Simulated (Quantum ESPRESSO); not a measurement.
## SiC (Moissanite 3C): electronic free energy of the static lattice less the lowest against volume, fitted and tested on a withheld row

System: SiC (Moissanite 3C), 1 Si and 1 C in the cell, space group F-43m. From the study “SiC (Moissanite 3C): from strain to phonon shift”.

Method: DFT LDA, scalar-relativistic, plane waves, GBRV ultrasoft pseudopotentials (Quantum ESPRESSO 7.5). Settings shared by all rows: cutoff 55 Ry, 12×12×12 k-mesh, fixed occupations, SCF threshold 1.00e-12 Ry.

Each row is one run; the cell is scaled evenly and the fractional positions agree within 0.0002.

Results; the value marked ? is withheld (times on 4 MPI ranks of Intel Xeon Platinum 8375C at 2.90GHz (Ice Lake), shared host):

```csv
volume (Å³/atom),electronic free energy of the static lattice less the lowest (meV/atom),time
9.5277,29.23,3.9 s
9.8318,7.05,3.9 s
10.136,0.00,3.9 s
10.44,?,4 s
10.744,23.34,4.1 s
```

Fit the rows given and predict the electronic free energy of the static lattice less the lowest at volume = 10.44 Å³/atom.

**Law.** Energy against volume follows the Birch–Murnaghan form, which is a polynomial in the Eulerian strain: second order (which fixes B′ at 4), a parabola in t = (V/10.136)^(−2/3) − 1. In symbols, E = c0 + c1 t + c2 t², with electronic free energy of the static lattice less the lowest in meV/atom.

**Fit.** Least squares on 4 rows gives c0 = 0.013579, c1 = 7.8942 and c2 = 16282.

```csv
volume (Å³/atom),t,computed,fit,computed − fit
9.5277,0.042123,29.23,29.236,-0.006
9.8318,0.020522,7.05,7.033,0.017
10.136,0,0.00,0.014,-0.014
10.744,-0.038092,23.34,23.338,0.002
```

The slope vanishes at t = -2.42e-4, so the minimum lies at V = 10.136 × (1 + t)^(−3/2) = 10.14 Å³/atom. There B = V d²E/dV² = (4/9)(1 + t)² (d²E/dt²) / V = 229 GPa.

**Prediction.** At volume = 10.44 Å³/atom, t = -0.019508, so the law predicts 6.056 meV/atom. The computed value is 6.00 meV/atom, 0.056 below the prediction. The row lies between fitted rows, so this is an interpolation.

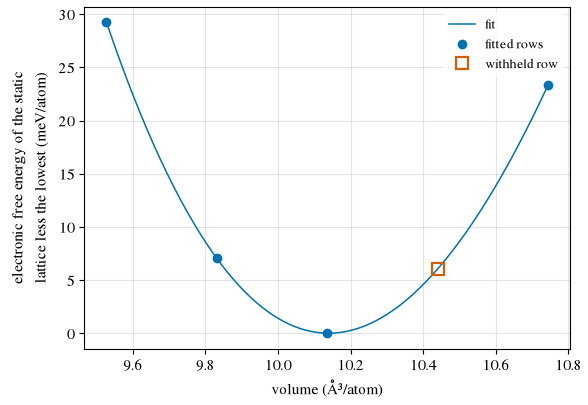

The rows, the fitted law and the withheld row.

[Host names and launcher messages were left out of these logs when they were recorded.]

[Logs are printed without paths, hosts, clocks, repeated set-up lines and the standing remarks that a program may print on its own settings, such as how far it seeks lower states.]

[Hosts, paths, dates, database ids (printed as entryN), source tags and the programs' standing remarks are cut or masked in the printed files.]
